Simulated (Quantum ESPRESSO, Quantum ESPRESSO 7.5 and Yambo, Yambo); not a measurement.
## Beyond one shot: SnS (Pnma)

How far does self-consistency move the gap of SnS (Pnma)?

Program: Quantum ESPRESSO 7.5 and Yambo 5.3.0. Level of theory: PBE and many-body steps on it, plane waves. Results are calculated unless marked as measured.

**What was measured.**

- Gap 1.48 eV: direct optical gap for light polarized along armchair (y), Gamma-Y valley, Tauc plot; polarized reflection/transmission, direct Tauc plot; 300 K; bulk crystal (“Accessing valley degree of freedom in bulk Tin(II) sulfide at room temperature”, 2018, pmc:5899090).

- Gap 1.05 eV: indirect optical gap; diffuse reflectance UV-Vis spectroscopy; ceramic (sintered textured pellet) (“Topotactic anion-exchange in thermoelectric nanostructured layered tin chalcogenides with reduced selenium content”, 2018, pmc:5939836).

- Gap 1.07 eV: experimental band gap of bulk SnS, quoted; ceramic (bulk SnS from earlier work) (quoted in “Enhanced Thermoelectric Performance of Tin(II) Sulfide Thin Films Prepared by Aerosol Assisted Chemical Vapor Deposition”, 2023, pmc:10131136).

- Gap 1.29 eV: direct gap from Tauc plot, p-type film, Tsub 333 C; UV-Vis-IR transmittance, Tauc plot; film (RF-sputtered Cl-containing p-type film without S plasma, 190 nm) on SiO2 glass (“n-type electrical conduction in SnS thin films”, 2021, arxiv:2107.05280).

- Gap 1.09 eV: fundamental indirect gap at room temperature; optical absorption; 300 K; bulk crystal (exfoliated Bridgman single crystal) (“Linear dichroism of the optical properties of SnS and SnSe van der Waals crystals”, 2024, arxiv:2409.17412).

This is a selection; 5 further reports are not listed.

This is a report of a sequence of runs, with most program output left out.

**1. The structure**

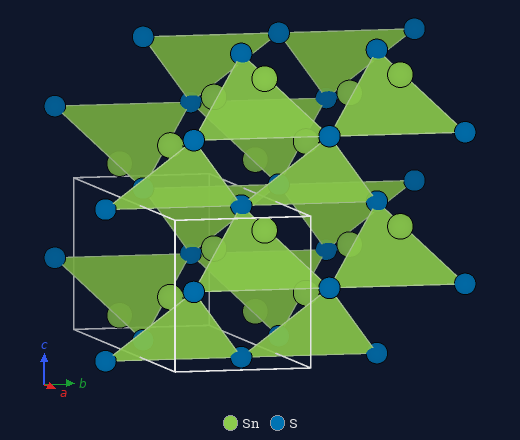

Start, viewed slightly off an axis; tin green, sulfur blue. 1×2×2 cells are drawn. Some periodic images of atoms are drawn too.

The cell and positions come from the Crystallography Open Database and are kept as given unless a step says otherwise.

**2. Empty states on the mesh, 1×4×4 mesh, 188 bands**

This step: Quantum ESPRESSO 7.5; DFT, PBE, plane waves, norm-conserving pseudopotentials.

The sums over transitions need many empty states on a uniform mesh; this step solves for them.

File pw.in:

```
&control
  calculation = 'nscf'
  prefix = 'x'
  outdir = 'o'
  pseudo_dir = 'pseudo'
/
&system
  ibrav = 0
  nat = 8
  ntyp = 2
  ecutwfc = 84.0
  nbnd = 188
  force_symmorphic = .true.
/
&electrons
  conv_thr = 1e-9
  electron_maxstep = 80
  diago_full_acc = .true.
  diago_thr_init = 5e-6
/
ATOMIC_SPECIES
  Sn 118.71 Sn.upf
  S 32.06 S.upf
CELL_PARAMETERS angstrom
  11.2000000000 0.0000000000 0.0000000000
  0.0000000000 3.9870000000 0.0000000000
  0.0000000000 0.0000000000 4.3340000000
ATOMIC_POSITIONS crystal
  Sn 0.1194000000 0.2500000000 0.1198000000
  Sn 0.3806000000 0.7500000000 0.6198000000
  Sn 0.6194000000 0.2500000000 0.3802000000
  Sn 0.8806000000 0.7500000000 0.8802000000
  S 0.8508000000 0.2500000000 0.4793000000
  S 0.6492000000 0.7500000000 0.9793000000
  S 0.3508000000 0.2500000000 0.0207000000
  S 0.1492000000 0.7500000000 0.5207000000
K_POINTS automatic
  1 4 4 0 0 0
```

Command:

```sh
OMP_NUM_THREADS=1 mpirun -n 8 pw.x -nk 4 -in pw.in > pw.out
```

Run time: 49 s. Hardware: 8 MPI ranks of Arm Neoverse V2, shared host; peak memory 1.7 GiB.

This step gave:

```yaml
gap: 1.029 eV
k_of_the_valence_top: 0, 0, -0.5
k_of_the_conduction_bottom: 0, 0, 0
least_direct_gap: 1.418 eV
k_points_computed: 10
lowest_point_of_the_top_converged_band_above_the_valence_top: 37.01 eV
```

On this mesh the gap is 1.029 eV.

The density comes from a self-consistent run that is not shown.

**3. Conversion and set-up**

This step: Yambo 5.3.0; conversion and set-up on PBE, plane waves, norm-conserving pseudopotentials.

The states are converted to the many-body program's format and the q mesh is built.

Command:

```sh
(cd o/x.save; p2y > p2y.log; mv SAVE ../..); yambo > setup.log
```

**4. G0W0**

Now the one-shot GW correction: screening in the RPA, then the self-energy of the levels asked for.

This step: G0W0 on PBE, plane waves, norm-conserving pseudopotentials.

File gw1.in:

```
HF_and_locXC
gw0
dyson
ppa
em1d
rim_cut
RandQpts= 1000000
RandGvec= 1 RL
EXXRLvcs= 84 Ry
VXCRLvcs= 336 Ry
Chimod= "HARTREE"
% BndsRnXp
 1 | 188 |
%
NGsBlkXp= 6.5 Ry
% LongDrXp
 1 | 1 | 1 |
%
% GbndRnge
 1 | 188 |
%
DysSolver= "n"
ExtendOut
PPAPntXp= 27.21138 eV
% QPkrange
 3 | 3 | 55 | 58 |
 1 | 1 | 55 | 58 |
 4 | 4 | 55 | 58 |
%
```

Command:

```sh
OMP_NUM_THREADS=2 mpirun -n 4 yambo -F gw1.in -J gw1 -C gw1 > gw1.log
```

Numbers from this step:

* G0W0 gap on the points computed: 1.246 eV
* starting gap on the mesh: 1.029 eV
* k of the valence top: 0, 0, -0.5
* k of the conduction bottom: 0, 0, 0
* least direct G0W0 gap on the computed points: 1.625 eV
* Z at the valence top: 0.7915
* Z at the conduction bottom: 0.8028

The gap on the mesh goes from 1.03 eV to 1.25 eV, a correction of +0.22 eV.

**5. evGW0, cycle 1**

This step: evGW0 on PBE, plane waves, norm-conserving pseudopotentials.

gw3.in, as its differences from gw1.in of step 4:

```diff
@@ -25,5 +25,4 @@
 % QPkrange
- 3 | 3 | 55 | 58 |
- 1 | 1 | 55 | 58 |
- 4 | 4 | 55 | 58 |
+ 1 | 10 | 52 | 61 |
 %
+GfnQPdb= "E < ./gw2/ndb.QP"
```

Command:

```sh
OMP_NUM_THREADS=2 mpirun -n 4 yambo -F gw3.in -J gw3,gw1_W -C gw3 > gw3.log
```

Numbers from this step:

```yaml
quasiparticle_gap_on_the_mesh: 1.285 eV
gap_of_the_density_functional_on_the_mesh: 1.029 eV
k_of_the_valence_top: 0, 0, -0.5
k_of_the_conduction_bottom: 0, 0, 0
least_direct_quasiparticle_gap_on_the_computed_points: 1.665 eV
z_at_the_valence_top: 0.7960
z_at_the_conduction_bottom: 0.8081
```

Against G0W0 in Yambo (1×4×4 mesh, 188 bands, screening to 88.4 eV, Godby-Needs plasmon pole), the gap moves by +0.039 eV.

The program's own table gives 1.326 eV, which is too large where the input levels are shifted: this version takes Σc at the unshifted level E₀, yet steps from the shifted one. The value above is the Newton step from E₀, E₀ + Z(Σc + Σx − Vxc), rebuilt from the printed columns.

**6. evGW0, cycle 2**

The corrected levels of the last cycle go back in.

gw4.in, as its differences from gw3.in of step 5:

```diff
@@ -27,2 +27,2 @@
 %
-GfnQPdb= "E < ./gw2/ndb.QP"
+GfnQPdb= "E < ./gw3_fix/ndb.QP"
```

Command:

```sh
OMP_NUM_THREADS=2 mpirun -n 4 yambo -F gw4.in -J gw4,gw1_W -C gw4 > gw4.log
```

Numbers from this step:

```yaml
quasiparticle_gap_on_the_mesh: 1.291 eV
gap_of_the_density_functional_on_the_mesh: 1.029 eV
k_of_the_valence_top: 0, 0, -0.5
k_of_the_conduction_bottom: 0, 0, 0
least_direct_quasiparticle_gap_on_the_computed_points: 1.672 eV
```

Against the cycle before, the gap moves by +0.006 eV.

The program's own table gives 1.340 eV, which is too large where the input levels are shifted: this version takes Σc at the unshifted level E₀, yet steps from the shifted one. The value above is the Newton step from E₀, E₀ + Z(Σc + Σx − Vxc), rebuilt from the printed columns.

**7. evGW, cycle 1**

This step: evGW on PBE, plane waves, norm-conserving pseudopotentials.

gw5.in, as its differences from gw4.in of step 6:

```diff
@@ -27,2 +27,3 @@
 %
-GfnQPdb= "E < ./gw3_fix/ndb.QP"
+GfnQPdb= "E < ./gw2/ndb.QP"
+XfnQPdb= "E < ./gw2/ndb.QP"
```

Command:

```sh
OMP_NUM_THREADS=2 mpirun -n 4 yambo -F gw5.in -J gw5 -C gw5 > gw5.log
```

This step gave:

* quasiparticle gap on the mesh: 1.338 eV
* gap of the density functional on the mesh: 1.029 eV
* k of the valence top: 0, 0, -0.5
* k of the conduction bottom: 0, 0, 0
* least direct quasiparticle gap on the computed points: 1.722 eV

Against G0W0 in Yambo (1×4×4 mesh, 188 bands, screening to 88.4 eV, Godby-Needs plasmon pole), the gap moves by +0.092 eV.

The program's own table gives 1.378 eV, which is too large where the input levels are shifted: this version takes Σc at the unshifted level E₀, yet steps from the shifted one. The value above is the Newton step from E₀, E₀ + Z(Σc + Σx − Vxc), rebuilt from the printed columns.

**8. evGW, cycle 2**

gw6.in, as its differences from gw5.in of step 7:

```diff
@@ -27,3 +27,3 @@
 %
-GfnQPdb= "E < ./gw2/ndb.QP"
-XfnQPdb= "E < ./gw2/ndb.QP"
+GfnQPdb= "E < ./gw5_fix/ndb.QP"
+XfnQPdb= "E < ./gw5_fix/ndb.QP"
```

Command:

```sh
OMP_NUM_THREADS=2 mpirun -n 4 yambo -F gw6.in -J gw6 -C gw6 > gw6.log
```

Numbers from this step:

| Quantity | Value |
| --- | --- |
| quasiparticle gap on the mesh | 1.367 eV |
| gap of the density functional on the mesh | 1.029 eV |
| k of the valence top | 0, 0, -0.5 |
| k of the conduction bottom | 0, 0, 0 |
| least direct quasiparticle gap on the computed points | 1.754 eV |

Against the cycle before, the gap moves by +0.029 eV.

The program's own table gives 1.422 eV, which is too large where the input levels are shifted: this version takes Σc at the unshifted level E₀, yet steps from the shifted one. The value above is the Newton step from E₀, E₀ + Z(Σc + Σx − Vxc), rebuilt from the printed columns.

**9. evGW, cycle 3**

gw7.in, as its differences from gw6.in of step 8:

```diff
@@ -27,3 +27,3 @@
 %
-GfnQPdb= "E < ./gw5_fix/ndb.QP"
-XfnQPdb= "E < ./gw5_fix/ndb.QP"
+GfnQPdb= "E < ./gw6_fix/ndb.QP"
+XfnQPdb= "E < ./gw6_fix/ndb.QP"
```

Command:

```sh
OMP_NUM_THREADS=2 mpirun -n 4 yambo -F gw7.in -J gw7 -C gw7 > gw7.log
```

This step gave:

| Property | Result |
| --- | --- |
| quasiparticle gap on the mesh | 1.376 eV |
| gap of the density functional on the mesh | 1.029 eV |
| k of the valence top | 0, 0, -0.5 |
| k of the conduction bottom | 0, 0, 0 |
| least direct quasiparticle gap on the computed points | 1.763 eV |

Against the cycle before, the gap moves by +0.009 eV.

The program's own table gives 1.436 eV, which is too large where the input levels are shifted: this version takes Σc at the unshifted level E₀, yet steps from the shifted one. The value above is the Newton step from E₀, E₀ + Z(Σc + Σx − Vxc), rebuilt from the printed columns.

**10. Side by side**

```csv
run,mesh,bands,screening cutoff (eV),DFT gap (eV),gap on the mesh (eV),direct (eV)
G0W0,1×4×4,188,88.4,1.029,1.246,1.625
"evGW0, cycle 1",1×4×4,188,88.4,1.029,1.285,1.665
"evGW0, cycle 2",1×4×4,188,88.4,1.029,1.291,1.672
"evGW, cycle 1",1×4×4,188,88.4,1.029,1.338,1.722
"evGW, cycle 2",1×4×4,188,88.4,1.029,1.367,1.754
"evGW, cycle 3",1×4×4,188,88.4,1.029,1.376,1.763
```

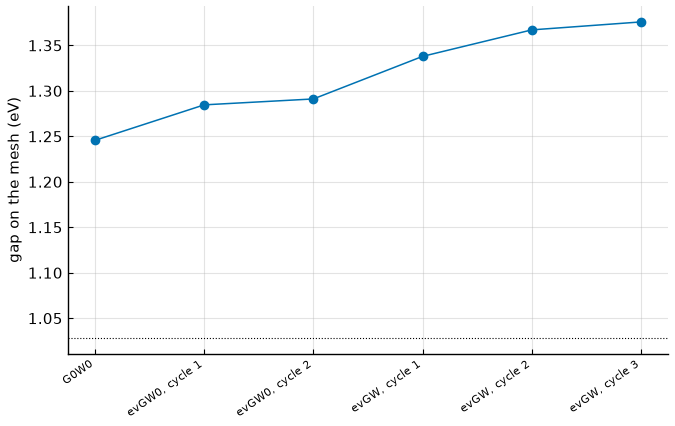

The gap through the cycles; the dotted line is the starting gap.

**11. What came out**

```json
{"G0W0": "1.246 eV", "evGW0, cycle 1": "1.285 eV", "evGW0, cycle 2": "1.291 eV", "evGW, cycle 1": "1.338 eV", "evGW, cycle 2": "1.367 eV", "evGW, cycle 3": "1.376 eV", "known limits": "not at the basis limit; no spin-orbit coupling; coarse k mesh"}
```

**Reading.** evGW0 ends at 1.29 eV, +0.05 eV from G0W0, after 2 cycles; the last moved the gap by 0.006 eV. evGW ends at 1.38 eV, +0.13 eV from G0W0, after 3 cycles; the last moved the gap by 0.009 eV. Against experiment, by evGW, cycle 3: the direct gap of 1.76 eV lies +0.28 eV from the measured 1.48 eV (direct, 300 K, 2018); the gap of 1.38 eV lies +0.33 eV from the measured 1.05 eV (indirect, 2018); the gap of 1.38 eV lies +0.31 eV from the measured 1.07 eV (kind not stated, quoted 2023); the direct gap of 1.76 eV lies +0.47 eV from the measured 1.29 eV (direct, on SiO2 glass, 2021); the gap of 1.38 eV lies +0.29 eV from the measured 1.09 eV (indirect, 300 K, 2024). An exciton line or allowed optical edge lies below the quasiparticle gap by the binding energy; a forbidden edge can push the onset above it. These are gaps on the mesh, at modest bands and cutoff. The calculation has static nuclei and no excitons; a measured gap holds zero-point and thermal motion, which mostly lowers it. Bands and cutoff are finite, so the gap is not at the basis limit. The miss can reach some tenths of an eV and take either sign; the mesh is an error of its own. A denser mesh or path gives a starting gap of 0.77 eV: the GW mesh misses a band edge, so its gaps are not the fundamental one. The 1×4×4 mesh is coarse for this cell, which bears on the long-range parts of exchange and screening. The many-body steps are scalar-relativistic: spin-orbit coupling is not in them.

[Paths, hosts, dates, memory and timing lines, banners, echoed tables and standing remarks are left out of the program output.]

[Logs are printed without paths, hosts, clocks, repeated set-up lines and the standing remarks that a program may print on its own settings, such as how far it seeks lower states.]

[Runs of the session that timed out or met a known fault of the program may be left out.]

[Hosts, paths, dates, database ids (printed as entryN), source tags and the programs' standing remarks are cut or masked in the printed files.]
